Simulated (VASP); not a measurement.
# Neighbours in FeSi₂, shell by shell

Linzhiite (FeSi₂) in the tetragonal space group P4/mmm, with a = 2.707 Å and c = 5.133 Å. Cell and atoms were relaxed with PBE in VASP.

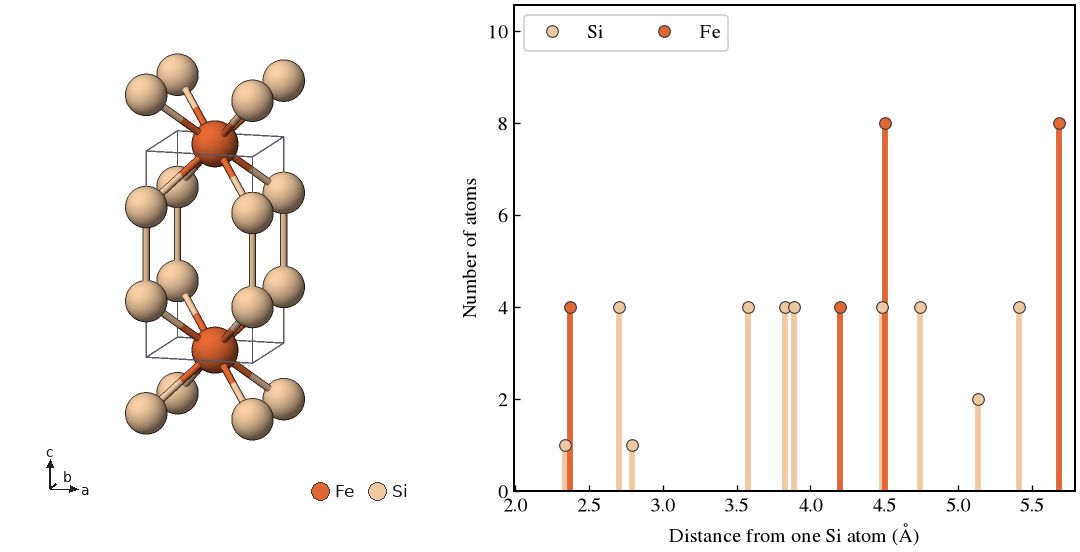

Counting outward from one Si, the atoms come in shells: 1 Si at 2.34 Å, 4 Fe at 2.37 Å, 4 Si at 2.71 Å and 1 Si at 2.79 Å. These are the distances at which a pair distribution function of the crystal peaks. The nearest atoms are Si themselves.

| distance (Å) | element | atoms |
| --- | --- | --- |
| 2.340 | Si | 1 |
| 2.369 | Fe | 4 |
| 2.707 | Si | 4 |
| 2.793 | Si | 1 |
| 3.578 | Si | 4 |
| 3.828 | Si | 4 |
| 3.889 | Si | 4 |
| 4.198 | Fe | 4 |
| 4.486 | Si | 4 |
| 4.502 | Fe | 8 |
| 4.738 | Si | 4 |
| 5.133 | Si | 2 |
| 5.413 | Si | 4 |
| 5.681 | Fe | 8 |

Run time: 1.7 min on 2 MPI ranks of Intel Xeon Platinum 8488C (Sapphire Rapids), shared host (VASP, cell relaxation, PBE, spin-polarised, FeSi2, 3 atoms, k-mesh 8×8×5, cutoff 520 eV).
